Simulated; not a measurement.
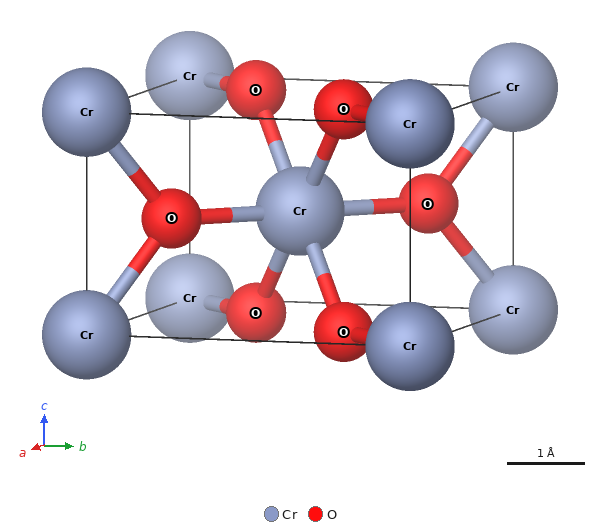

*The input geometry (ball-and-stick view of the cell of the calculation, seen slightly off an axis). An atom can appear more than once, as a periodic image.*

Near neighbours in the periodic cell (some may lie outside the picture): Cr has 6 O at 1.88 to 1.92 Å; O has 3 Cr at 1.88 to 1.92 Å.

## Single-point calculation of CrO₂

CrO₂ (P4₂/mnm, 6 atoms in the cell), computed with DFT PBEsol, scalar-relativistic, plane waves, PAW, spin-polarised.

The structure derives from an entry of the Crystallography Open Database. Figures and captions count atoms from 1; the log counts them from 0 in places.

**Input**
```yaml
crystal:
  lattice:
    - [4.421, 0.0, 0.0]
    - [0.0, 4.421, 0.0]
    - [0.0, 0.0, 2.917]
  atoms:
    - { symbol: Cr, position: [0.0, 0.0, 0.0], spin: 3.0 }
    - { symbol: Cr, position: [0.5, 0.5, 0.5], spin: 3.0 }
    - { symbol: O, position: [0.301, 0.301, 0.0] }
    - { symbol: O, position: [0.199, 0.801, 0.5] }
    - { symbol: O, position: [0.699, 0.699, 0.0] }
    - { symbol: O, position: [0.801, 0.199, 0.5] }
basis:
  ecutwfc: 420
kpoints:
  mp_grid: { grid: [4, 4, 6] }
hamiltonian:
  xc: pbesol
scf:
  occupations: { method: gaussian, width: 0.1 }
  lower_state_search: "off"
output:
  forces: true
  stress: true
  eigenvalues: true
  populations: true
magnetization:
  spin_polarized: true
```

Command:
```bash
dft run input.yaml --threads 1 --pin off --max-ram 2560MiB --backend cpu --events-out ev --progress --plain --runs-dir out
```

**What the program printed**
```
Engine: dft, aarch64-unknown-linux-gnu
Pseudopotentials: kind: paw
Pseudopotential: Cr, paw, valence charge 14, recommended cutoff 420 eV (normal), Cr.paw
Pseudopotential: O, paw, valence charge 6, recommended cutoff 420 eV (normal), O.paw
Functional definition: PBEsol
  exchange = pbesol_x
  correlation = pbesol_c
Crystal: 6 atoms, lattice volume = 57.013 Å³
Basis set: ecut = 420 eV, 1121 PW (Γ), exchange–correlation on 60×60×40 points (8 copies of the dense FFT grid, shifted against one another)
Bands: 35, of which v1, the nominal top of the filled ones, is band 26 counted from 1 (25 counted from 0)
Symmetry: 16 space group operations
Space group: P42/mnm (ITA 136), of the structure as read, at distance tolerance 3.8e-5 Å
Magnetic group: BNS 136.495 (UNI 1155), of the structure as read, at distance tolerance 3.8e-5 Å
k-points: 24 of 96
Non-local potential: Cr, projectors of the file, l = 0: 3, l = 1: 2, l = 2: 3, l = 3: 1
Non-local potential: O, projectors of the file, l = 0: 2, l = 1: 2, l = 2: 1
PAW form: soft (Blöchl's): semilocal exchange-correlation on the pseudo side does not see the compensation charge
PAW frozen core: Cr, regenerated for the run's functional, and the local potential with it (the file was generated under x = pbe(κ = 0.804, μ = 0.2195149727645171), c = pbe(β = 0.06672455060314922))
PAW frozen core: O, regenerated for the run's functional, and the local potential with it (the file was generated under x = pbe(κ = 0.804, μ = 0.2195149727645171), c = pbe(β = 0.06672455060314922))
PAW one-centre angular grid: Cr, 590 points (default); XC on 64 Gauss nodes
PAW one-centre angular grid: O, 110 points (default); XC on 64 Gauss nodes
Initial density: superposition of atomic densities (chi_scale 0.1, normalization cell, long waves kept (reshape's long-wave potential 0.00 eV rms))
Starting moments: Σ|m| = 6 μB on 2 of 6 sites
Initial wavefunctions: pseudopotential atomic-orbital guess
Functional: x = pbesol(κ = 0.804, μ = 0.12345679012345678), c = pbesol(β = 0.046)
SCF iter   1: F=—  HF=-8943.191427 eV  |F-HF|=—  |Δ(HF+E_count)|=         —  Δρ=6.89e-2 (↑6.89e-2 ↓4.63e-2)  dr2=4.98e0  dr2_m=5.90e-1  M=4.000 μB ∫|m|=4.623 μB  β_m=0.30  ethr=3.10e-3  ⟨swp⟩=5.2  Hψ=5519  notcnv=0
preconditioner: auto → Kerker (q_TF=auto, 2.687 Å⁻¹)  [metal: Δε(μ)=0.028 eV  Ē_g=11.011 eV  σ=0.100 eV  W_gap=0.16  n_scr=18 (ndim 8)  ℏωp=29.5 eV  f_vac=0.000  D(μ)=2.37/eV (n_scr^D=18)]
spin=Collinear: Kerker preconditioning applied to the charge; magnetization (m = ρ↑ − ρ↓) channel mixes plain (no charge-response kernel on spin).
SCF iter   2: F=—  HF=-8942.937562 eV  |F-HF|=—  |Δ(HF+E_count)|=   2.54e-1  Δρ=3.70e-2 (↑3.70e-2 ↓2.76e-2)  dr2=4.10e-1  dr2_m=3.43e-1  M=4.000 μB ∫|m|=4.788 μB  β_m=0.30  ethr=3.10e-3  ⟨swp⟩=2.9  Hψ=3492  notcnv=0  defer=53
Mixer restart at iter 2: flushing history
spin-set hold released at iteration 2 (the charge has settled, or the pull on large starting moments outlasts its swing): the magnetisation degrees of freedom join the quasi-Newton model from the next iteration; the mixer history was flushed
SCF iter   3: F=—  HF=-8943.117420 eV  |F-HF|=—  |Δ(HF+E_count)|=   1.80e-1  Δρ=2.67e-2 (↑2.67e-2 ↓2.04e-2)  dr2=2.28e-1  dr2_m=1.72e-1  M=4.000 μB ∫|m|=4.757 μB  β_m=0.65  ethr=7.88e-4  ⟨swp⟩=2.0  Hψ=2199  notcnv=0  defer=53
SCF iter   4: F=—  HF=-8943.313493 eV  |F-HF|=—  |Δ(HF+E_count)|=   1.96e-1  Δρ=6.55e-3 (↑6.55e-3 ↓3.07e-3)  dr2=4.71e-2  dr2_m=2.56e-3  M=4.000 μB ∫|m|=4.620 μB  β_m=0.59  ethr=4.38e-4  ⟨swp⟩=2.5  Hψ=3207  notcnv=0  defer=53
SCF iter   5: F=—  HF=-8943.309319 eV  |F-HF|=—  |Δ(HF+E_count)|=   4.17e-3  Δρ=2.82e-3 (↑1.98e-3 ↓2.82e-3)  dr2=9.47e-3  dr2_m=1.09e-3  M=4.000 μB ∫|m|=4.620 μB  β_m=0.77  ethr=9.06e-5  ⟨swp⟩=2.5  Hψ=2491  notcnv=0  defer=53
SCF iter   6: F=—  HF=-8943.310989 eV  |F-HF|=—  |Δ(HF+E_count)|=   1.67e-3  Δρ=1.06e-3 (↑7.32e-4 ↓1.06e-3)  dr2=2.01e-3  dr2_m=9.28e-5  M=4.000 μB ∫|m|=4.595 μB  β_m=0.89  ethr=1.82e-5  ⟨swp⟩=1.2  Hψ=1912  notcnv=0  defer=53
SCF iter   7: F=—  HF=-8943.311270 eV  |F-HF|=—  |Δ(HF+E_count)|=   2.82e-4  Δρ=1.86e-4 (↑1.86e-4 ↓1.70e-4)  dr2=1.24e-4  dr2_m=8.60e-7  M=4.000 μB ∫|m|=4.581 μB  β_m=0.93  ethr=3.87e-6  ⟨swp⟩=1.6  Hψ=2054  notcnv=0  defer=53
SCF iter   8: F=—  HF=-8943.311290 eV  |F-HF|=—  |Δ(HF+E_count)|=   1.98e-5  Δρ=1.19e-4 (↑1.19e-4 ↓1.01e-4)  dr2=2.00e-5  dr2_m=4.09e-7  M=4.000 μB ∫|m|=4.579 μB  β_m=0.96  ethr=2.39e-7  ⟨swp⟩=2.2  Hψ=2443  notcnv=0  defer=53
SCF iter   9: F=—  HF=-8943.311434 eV  |F-HF|=—  |Δ(HF+E_count)|=   1.43e-4  Δρ=2.96e-5 (↑2.96e-5 ↓2.16e-5)  dr2=9.06e-7  dr2_m=1.29e-7  M=4.000 μB ∫|m|=4.579 μB  β_m=0.98  ethr=3.85e-8  ⟨swp⟩=2.4  Hψ=2797  notcnv=0  defer=53
SCF iter  10: F=—  HF=-8943.311434 eV  |F-HF|=—  |Δ(HF+E_count)|=   4.94e-7  Δρ=2.27e-5 (↑2.27e-5 ↓1.19e-5)  dr2=6.28e-7  dr2_m=1.85e-8  M=4.000 μB ∫|m|=4.579 μB  β_m=0.99  ethr=1.74e-9  ⟨swp⟩=2.1  Hψ=2397  notcnv=0  defer=53
SCF iter  11: F=-8943.311434 eV  HF=-8943.311434 eV  |F-HF|=1.22e-9  |Δ(HF+E_count)|=   3.31e-8  Δρ=2.32e-6 (↑2.32e-6 ↓1.48e-6)  dr2=3.58e-9  dr2_m=4.74e-10  M=4.000 μB ∫|m|=4.579 μB  ethr=1.92e-10  ⟨swp⟩=8.3  Hψ=6174  notcnv=0
SCF 1 converged in 11 iterations: F = -8943.311434 eV  dr2 = 3.58e-9
  greatest PAW one-centre occupation: 1.000 electrons in one spin orbital (limit 2), on the Cr atom at site 1 (counted from 0), in its partial waves of l = 0
```

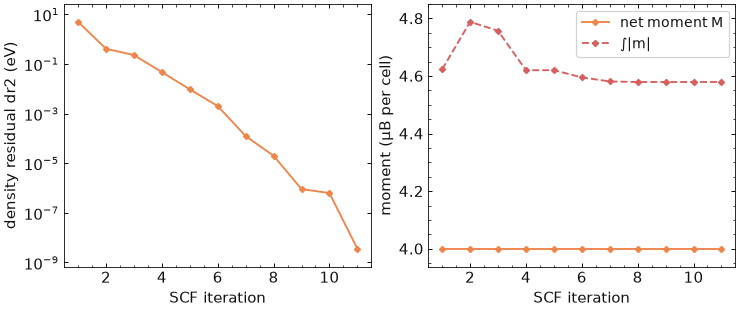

*Convergence of the self-consistent field: density residual dr2 and magnetic moment against the SCF iteration.*

The residual falls at every step. The net moment stays at 4.0 μB per cell.

```
SCF converged after 11 iterations
Magnetization: 4.0000 μB (28.0000 up, 24.0000 down)
Absolute magnetization: 4.5796 μB (∫|ρ↑−ρ↓|, with the PAW one-centre terms)
Spin contamination: 0.1033 ħ² per cell (⟨S²⟩ above its minimum at these occupations)
Per-site moments (μB) at R_I (Å): [(1.7119116221280615, 0.7762935204480585), (1.711911622128063, 0.7762935204480587), (-0.06065100315039726, 0.7762935204480585), (-0.06065100315039747, 0.7762935204480587), (-0.06065100315039738, 0.7762935204480589), (-0.0606510031503974, 0.7762935204480587)]
Free energy (F): -8943.311434 eV
Harris-Foulkes:  -8943.311434 eV  (|F-HF|=1.22e-9)
Internal energy: -8943.300689 eV  (E = F + TS)
E sigma→0 (E₀):  -8943.306061 eV
Entropy (-TS):   -0.010746 eV (-1.791 meV/atom)
Fermi energy:    10.702906 eV
--- Per-component energies (eV) ---
  E_band       = -507.923766
  E_kinetic    = 1373.391150
  E_local      = -4405.760337  (includes V_loc(G=0)·N_el)
  E_nonlocal   = 349.608349
  E_hartree    = 1754.231354
  E_xc         = -565.266801
  E_vxc        = -724.731104  (∫ρ·V_xc dr)
  E_paw        = -2937.833957  (= ΣΔE_a)
  E_vpaw       = -608.903832  (= ΣTr[D̂ρ^β])
  E_aug_tail   = 0.010854  (compensation charges beyond the density's cutoff)
  E_ewald      = -4512.142452
  E_core_change = 0.461151  (= ΣΔE_core)
  E_smearing   = -0.010746  (= −TS)
  E_closure    = -0.000000  (closes the sum)
  Σ components = -8943.311434   (vs F -8943.311434, Δ=0.00e0)
--- Forces (eV/Å), atoms counted from 1 ---
  atom   1  Cr     0.00000000    -0.00000000     0.00000000
  atom   2  Cr     0.00000000     0.00000000     0.00000000
  atom   3  O      0.23718366     0.23718366     0.00000000
  atom   4  O     -0.23718366     0.23718366     0.00000000
  atom   5  O     -0.23718366    -0.23718366     0.00000000
  atom   6  O      0.23718366    -0.23718366     0.00000000
  max |Σ_I F_I| component: 2.78e-17 eV/Å
--- Stress (GPa, compression-positive) ---
       -5.490419       0.000000       0.000000
        0.000000      -5.490419       0.000000
        0.000000       0.000000      -8.067121
  P = ⅓ Tr σ = -6.3493 GPa (-63.493 kbar)
--- Band table (eV; the first three rows and the last of 48) ---
  k-point 0 ↑: bands = ["-62.5338", "-62.5280", "-34.0551", "-34.0551", "-33.9276", "-33.9276", "-33.8509", "-33.8354", "-9.1044", "-7.3525", "-6.9139", "-6.9139", "2.9282", "3.6119", "4.0643", "5.2892", "5.2892", "6.7158", "6.7158", "7.1532", "8.9744", "9.0933", "9.4016", "9.4016", "9.4122", "9.5195", "9.5566", "9.5566", "10.0017", "11.8163", "11.9103", "14.3481", "14.3481", "15.4358", "17.9517"]
  k-point 1 ↑: bands = ["-62.5300", "-62.5250", "-34.0506", "-34.0506", "-33.9220", "-33.9220", "-33.8911", "-33.8779", "-8.8432", "-7.2771", "-6.9720", "-6.9720", "3.2900", "3.8475", "4.3863", "5.0389", "5.0389", "6.2832", "7.2043", "7.2043", "7.5740", "8.2754", "8.2754", "9.3652", "9.7054", "9.7319", "9.8831", "10.5161", "10.5161", "11.7566", "12.2158", "13.9235", "13.9235", "15.0243", "18.7746"]
  k-point 2 ↑: bands = ["-62.5222", "-62.5193", "-34.0418", "-34.0418", "-33.9702", "-33.9628", "-33.9106", "-33.9106", "-8.1970", "-7.2283", "-7.0898", "-7.0898", "4.0754", "4.2872", "4.9986", "4.9986", "5.1910", "5.3080", "6.0912", "7.0613", "7.0613", "7.7809", "7.7809", "8.2085", "9.8391", "10.1003", "10.2150", "11.2074", "11.2074", "11.3244", "12.7704", "13.5307", "13.5307", "13.9661", "20.6491"]
  k-point 23 ↓: bands = ["-60.3019", "-60.3019", "-32.0656", "-32.0656", "-31.7134", "-31.7134", "-31.6911", "-31.6911", "-7.3855", "-7.3855", "-7.3380", "-7.3380", "4.3026", "4.3026", "4.4290", "4.4290", "5.9069", "5.9069", "6.7056", "6.7056", "8.2181", "8.2181", "9.0264", "9.0264", "11.9459", "11.9459", "12.5675", "12.5675", "12.7890", "12.7890", "14.5966", "14.5966", "14.8899", "14.8899", "21.8908"]
--- Löwdin populations: 6 sites ---
  site symbol       q [e]    m [muB]
     0     Cr     12.7289     2.0985
     1     Cr     12.7289     2.0985
     2      O      6.5785    -0.0670
     3      O      6.5785    -0.0670
     4      O      6.5785    -0.0670
     5      O      6.5785    -0.0670
  spilling = 0.004385 (of n_electrons = 52.000000)
```

**File populations.tsv**
```
# site	symbol	l	j	q_up	q_dn
# orbitals = lowdin
# n_electrons = 52.000000
# spilling = 0.004385
0	Cr	0_3S	-	0.995308	0.995364
0	Cr	0_4S	-	0.206865	0.182035
0	Cr	1_3P	-	2.994276	2.994547
0	Cr	2_3D	-	3.217265	1.143226
1	Cr	0_3S	-	0.995308	0.995364
1	Cr	0_4S	-	0.206865	0.182035
1	Cr	1_3P	-	2.994276	2.994547
1	Cr	2_3D	-	3.217265	1.143226
2	O	0_2S	-	0.879508	0.878081
2	O	1_2P	-	2.376274	2.444685
3	O	0_2S	-	0.879508	0.878081
3	O	1_2P	-	2.376274	2.444685
4	O	0_2S	-	0.879508	0.878081
4	O	1_2P	-	2.376274	2.444685
5	O	0_2S	-	0.879508	0.878081
5	O	1_2P	-	2.376274	2.444685
```

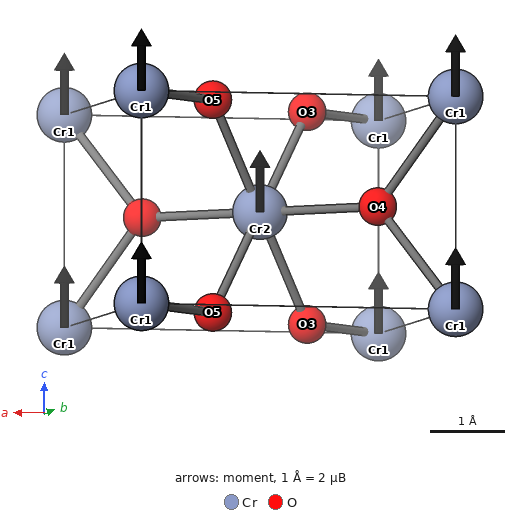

*Magnetic moments of the sites as black arrows (ball-and-stick view of the cell of the calculation, seen at an oblique angle; atoms are numbered from 1 in the order of the input); small moments hardly show. The run is collinear, so the axis drawn is arbitrary.*

Site moments: Cr1, Cr2 (1.71 μB); all 4 O atoms (−0.06 μB). They are counted near the atoms and needn't add up to the moment of the cell.

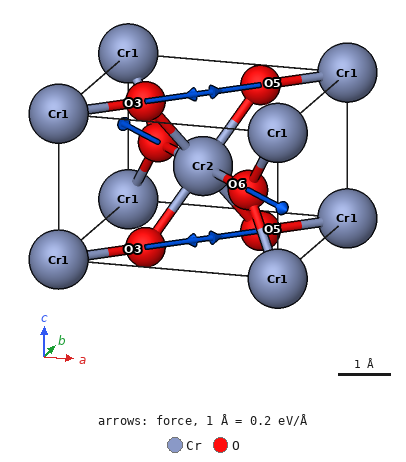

*Forces on the atoms as blue arrows (ball-and-stick view of the cell of the calculation, seen slightly off an axis; atoms are numbered from 1 in the order of the input).*

The largest act on all 4 O atoms (0.34 eV/Å). The geometry is not a stationary point of this energy.

**Summary**

| quantity | value |
| --- | --- |
| outcome | converged |
| space group (tolerance 0.01 Å) | P4₂/mnm (136) |
| electrons treated | 52 |
| free energy | −8943.3114 eV |
| Fermi energy | 10.703 eV |
| gap on the k-point mesh | none (metallic) |
| net moment of the cell | 4.00 μB |
| integrated absolute moment | 4.58 μB |
| pressure | −6.35 GPa |
| largest force (length of the vector) | 0.335 eV/Å |
| hardware | 1 thread of Arm Neoverse V1, 24 GiB of memory available, shared host |
| wall time | 7.5 s |
| peak memory | 0.35 GiB |

**Remarks**

The cell is under a tension of 6.3 GPa at this level, so it is not at its equilibrium volume.
